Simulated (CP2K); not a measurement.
# A series of single points on CrN

System: CrN (2 atoms in the cell).
Method: Kohn-Sham DFT of a periodic cell, PBEsol, GTH-PBE with UZH-TZVP basis (short-range sets on d metals), spin-polarised (CP2K 2026.2).

The 6 runs differ only in the geometry, by an even scaling of the cell at fixed fractional positions. The structure derives from a Materials Project entry.

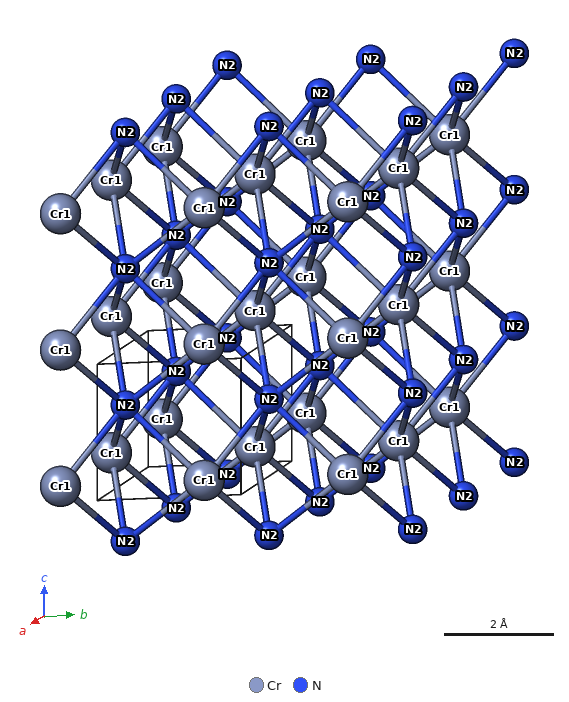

Figure 1. The structure of run 4 (ball-and-stick view of the cell of the calculation, repeated 3 × 3 × 3, seen slightly off an axis; atoms are numbered from 1 in the order of the input). An atom can appear more than once, as a periodic image.

### Input of run 4
```
&GLOBAL
  PROJECT crn_eos
  RUN_TYPE ENERGY_FORCE
  PRINT_LEVEL LOW
&END GLOBAL
&FORCE_EVAL
  METHOD QS
  STRESS_TENSOR ANALYTICAL
  &DFT
    BASIS_SET_FILE_NAME BASIS_MOLOPT_UCL
    BASIS_SET_FILE_NAME BASIS_MOLOPT_UZH
    POTENTIAL_FILE_NAME GTH_POTENTIALS
    UKS T
    MULTIPLICITY 4
    WFN_RESTART_FILE_NAME previous-RESTART.kp
    &MGRID
      CUTOFF 500
      REL_CUTOFF 60
      NGRIDS 5
    &END MGRID
    &QS
      METHOD GPW
      EPS_DEFAULT 1.0E-10
    &END QS
    &KPOINTS
      SCHEME MONKHORST-PACK 11 11 10
      GAMMA_CENTERED T
      SYMMETRY T
      SYMMETRY_BACKEND SPGLIB
    &END KPOINTS
    &SCF
      SCF_GUESS RESTART
      EPS_SCF 1.0E-6
      MAX_SCF 150
      ADDED_MOS 13 16
      CHOLESKY OFF
      EPS_EIGVAL 1.0E-7
      &DIAGONALIZATION ON
        ALGORITHM STANDARD
      &END DIAGONALIZATION
      &MIXING ON
        METHOD PULAY_MIXING
        ALPHA 0.4
        BETA 1.5
        NBUFFER 6
      &END MIXING
      &SMEAR ON
        METHOD FERMI_DIRAC
        ELECTRONIC_TEMPERATURE [K] 580.226
      &END SMEAR
    &END SCF
    &XC
      &XC_FUNCTIONAL
        &PBE
          PARAMETRIZATION PBESOL
        &END PBE
      &END XC_FUNCTIONAL
    &END XC
    &PRINT
      &KPOINTS ON
      &END KPOINTS
      &MULLIKEN ON
      &END MULLIKEN
      &MO ON
        ENERGIES T
        OCCUPATION_NUMBERS T
        &EACH
          QS_SCF 0
        &END EACH
        ADD_LAST NUMERIC
      &END MO
    &END PRINT
  &END DFT
  &SUBSYS
    &CELL
      ABC 2.6894801278 2.6894801278 2.5960226710
      ALPHA_BETA_GAMMA 90.0000000000 90.0000000000 119.9999999994
      PERIODIC XYZ
    &END CELL
    &COORD
      Cr  1.3447400640 0.7763860378 1.2980113355
      N   -0.0000000001 1.5527720759 0.0000000000
    &END COORD
    &KIND Cr
      BASIS_SET TZVP-MOLOPT-SR-GTH-q14
      POTENTIAL GTH-PBE-q14
      MAGNETIZATION 3.0
    &END KIND
    &KIND N
      BASIS_SET TZVP-MOLOPT-PBE-GTH-q5
      POTENTIAL GTH-PBE-q5
      POTENTIAL_FILE_NAME POTENTIAL_UZH
    &END KIND
    &PRINT
      &ATOMIC_COORDINATES ON
      &END ATOMIC_COORDINATES
      &CELL ON
      &END CELL
      &SYMMETRY ON
      &END SYMMETRY
    &END PRINT
  &END SUBSYS
  &PRINT
    &FORCES ON
    &END FORCES
    &STRESS_TENSOR ON
    &END STRESS_TENSOR
  &END PRINT
&END FORCE_EVAL
```

Command:
```bash
OMP_NUM_THREADS=1 cp2k.psmp -i crn_eos.inp -o crn_eos.out
```

Run 3 has the same physical settings and fractional positions; its lattice vectors (Å) are:
```
   2.653854    0.000000    0.000000
  -1.326927    2.298305    0.000000
   0.000000    0.000000    2.561634
```

### Results, with one run withheld

| run | volume per atom (Å³) | free energy per atom, from the lowest run given (meV) | pressure (GPa) |
| --- | --- | --- | --- |
| 1 | 7.493 | 14.74 | 19.70 |
| 2 | 7.653 | 0.00 | 10.11 |
| 3 | 7.812 | ? | ? |
| 4 | 8.131 | 6.45 | −13.09 |
| 5 | 8.290 | 22.61 | −19.28 |
| 6 | 8.450 | 44.60 | −24.82 |

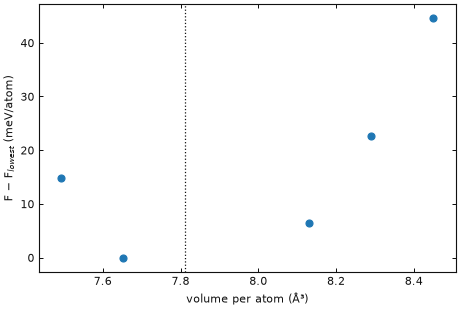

Figure 2. Free energy per atom of the runs given; the dotted line marks run 3.

What should run 3 give?

A cubic polynomial in V^(−2/3) (the Birch–Murnaghan form), fitted to the 5 runs given, misses them by at most 0.03 meV per atom. With x = V^(−2/3) − 0.25023 Å⁻², it reads F = −2.4855 − 2095.8 x + 3.3282e+05 x² + 3.1362e+05 x³ (meV per atom). At run 3 it gives −5.64 meV per atom, and the run itself gives −5.70. The slope of the fit gives a pressure −dF/dV of 1.47 GPa there, and the run prints 1.51 GPa. The fit has its minimum at 7.841 Å³ per atom, where V d²F/dV² gives 391 GPa. Cell shape and fractional positions are held, so this is the stiffness under even scaling; the relaxed bulk modulus wasn't computed.

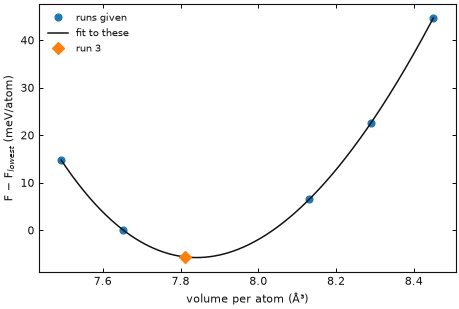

Figure 3. The fit and the withheld run.

### Some lines of the output (run 3)
```
[...]
 CELL_REF| Volume [angstrom^3]:                                        15.624341
                        Smear method:                                FERMI_DIRAC
  Step     Update method      Time    Convergence         Total energy    Change
  Fermi energy:                                                 0.60383622917598
  Total energy:                                               -96.69167097824221
  Total energy (extrapolated to T->0):                        -96.69146048052900
 MO| E(Fermi):            0.603836 a.u.         16.431219 eV
 MO| Band gap:            0.150827 a.u.          4.104210 eV
 MO| Band gap:            0.130704 a.u.          3.556632 eV
 MO| Band gap:            0.092274 a.u.          2.510894 eV
 MO| Band gap:            0.063292 a.u.          1.722268 eV
 MO| Band gap:            0.069954 a.u.          1.903557 eV
 MO| Band gap:            0.156312 a.u.          4.253478 eV
 MO| Band gap:            0.134659 a.u.          3.664264 eV
```

Cost: 6 timed runs behind this (PBEsol single point; inputs of 2 atoms) needed 2 to 3.6 min of wall time each (median 2.7 min), on one thread of Arm Neoverse V2. The hosts were shared with other jobs, which can slow a run.
